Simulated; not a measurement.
## Single-point calculation, with input and output: AlBH4S

AlBH4S, SMILES [BH2][AlH][SH], computed with RHF-CCSD(T), frozen core/def2-TZVPP.

The geometry is a minimum found at another level. The geometry comes from this level: PBE0-D4/def2-TZVP.

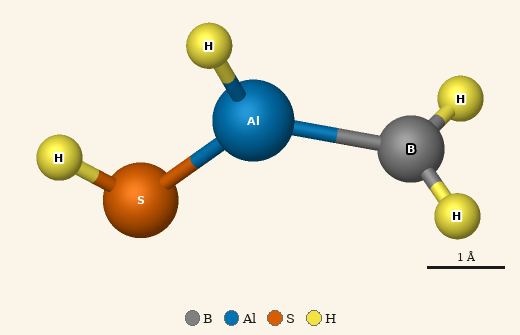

The input geometry (ball-and-stick view, seen at a tilt). Sticks mark near contacts.

## The input
```yaml
crystal:
  periodic: [false, false, false]
  atoms:
    - {symbol: B, position_ang: [-1.369780, 0.451220, -0.803862]}
    - {symbol: Al, position_ang: [0.310597, 0.161340, 0.453030]}
    - {symbol: S, position_ang: [1.658358, -1.504729, -0.012763]}
    - {symbol: H, position_ang: [-2.430258, -0.066733, -0.592641]}
    - {symbol: H, position_ang: [-1.335011, 1.153854, -1.774764]}
    - {symbol: H, position_ang: [0.682748, 1.052669, 1.714802]}
    - {symbol: H, position_ang: [2.483336, -1.247612, 1.016198]}
basis:
  gaussian: {orbitals: def2-TZVPP}
correlation: {method: ccsd_t}
```

Launch command:
```bash
dft run in.yaml --threads 2 --pin off --events-out ev --progress --plain --max-ram 4352MiB
```

## The program's output
```
Functional definition: HF
  name "HF"
  cite "Fock, Z. Phys. 61, 126 (1930) doi:10.1007/BF01340294"
  parent pbe
  exchange = exact_x
  correlation = 0
982 factors; integrals over basis functions are off by at most 1.2e-3 eV
mean field evaluation 1: about -18134.6467 eV, gradient 1.7e1 eV
mean field evaluation 2: about -18134.7574 eV, gradient 1.7e1 eV
mean field evaluation 4: about -18136.1108 eV, gradient 2.3e0 eV
mean field evaluation 8: about -18136.1372 eV, gradient 1.2e-1 eV
mean field evaluation 16: about -18135.8295 eV, gradient 6.1e0 eV
mean field -18136.13737532 eV, -666.4907554277 hartree, gradient 2.6e-6 eV, S^2 0.000000; 0 other end points of the search recorded, 0 dependent functions left out
11 core orbitals not correlated: weight in the atoms' cores, before any rotation towards them, 1.000 or more for the frozen orbitals, at most 0.000 for the correlated occupied ones
reference -18136.13737532 eV, -666.4907554277 hartree; 8, 8 occupied and 152, 152 virtual orbitals, 982 factors
second order -9.59374999 eV of doubles, -0.00000000 eV of singles
cycle   1  -10.54412895 eV  change   -9.5e-1 eV  update   7.6e-2
cycle   2  -10.90208092 eV  change   -3.6e-1 eV  update   2.5e-2
cycle   3  -10.93383351 eV  change   -3.2e-2 eV  update   9.0e-3
cycle   4  -10.93058237 eV  change    3.3e-3 eV  update   3.2e-3
cycle   5  -10.92970511 eV  change    8.8e-4 eV  update   1.3e-3
cycle   6  -10.92953085 eV  change    1.7e-4 eV  update   4.7e-4
cycle   7  -10.92956404 eV  change   -3.3e-5 eV  update   1.9e-4
cycle   8  -10.92963152 eV  change   -6.7e-5 eV  update   8.8e-5
cycle   9  -10.92963579 eV  change   -4.3e-6 eV  update   4.0e-5
cycle  10  -10.92961813 eV  change    1.8e-5 eV  update   2.1e-5
cycle  11  -10.92961962 eV  change   -1.5e-6 eV  update   1.1e-5
```

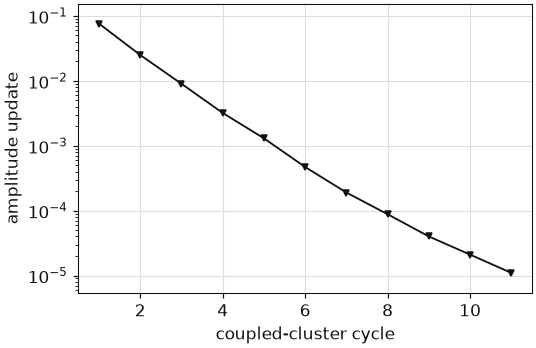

Convergence of the coupled-cluster equations: amplitude update against the coupled-cluster cycle. The residual falls at every step.

```
perturbative correction -0.41561050 eV, -0.0152734040 hartree
Total energy: -18147.48260544 eV, -666.9076849445 hartree
```

## Summary

```tsv
quantity	value
outcome	converged
total energy	−18147.4826 eV
mean-field energy	−18136.1374 eV
CCSD correlation	−10.9296 eV
(T) correction	−0.4156 eV
T1 diagnostic	0.011
SCF solution under orbital rotations	stable
hardware	2 threads of Arm Neoverse V2, 95 GiB of memory available, shared host
wall time	21 s (CPU time 39 s)
peak memory	1.3 GiB
```
